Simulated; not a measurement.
# Atoms in WO₂F₂

WO₂F₂ (space group Pmc2₁, No. 26), a = 6.891 Å, b = 3.876 Å and c = 7.678 Å. The picture shows the structure after relaxing cell and atoms with PBEsol.

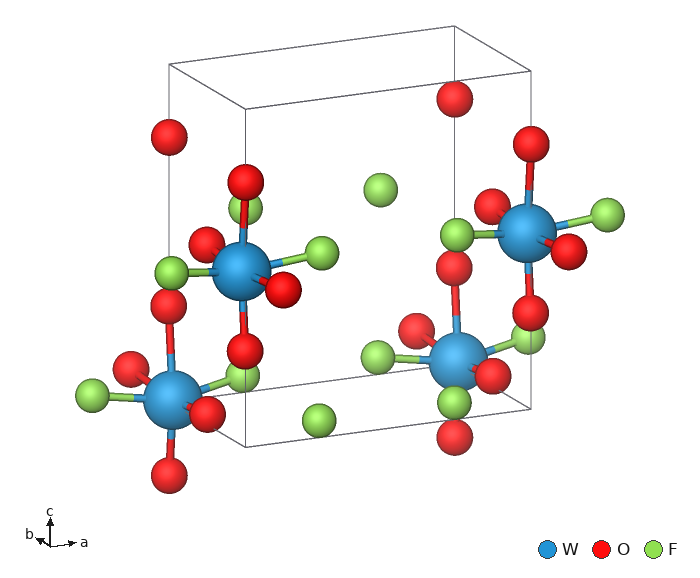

The frame is the conventional cell. Atoms beyond the cell are drawn where they complete the neighbours of those inside.

Each W has four O and two F neighbours, four at 1.76–1.85 Å and two at 2.09–2.12 Å. Each O is bound to two W. Each F is bound to one W. The bonds drawn link the atoms into layers; none run from one layer to the next.

With 2 formula units in a cell of 205.1 Å³ the density is 4.11 g/cm³. Whether WO₂F₂ takes this structure at room conditions isn't tested here.

The run (cell relaxation, PBEsol, WO2F2, 10 atoms, k-mesh 4×7×4, cutoff 420 eV) took 9.5 min on 1 thread of Arm Neoverse V2, shared host.
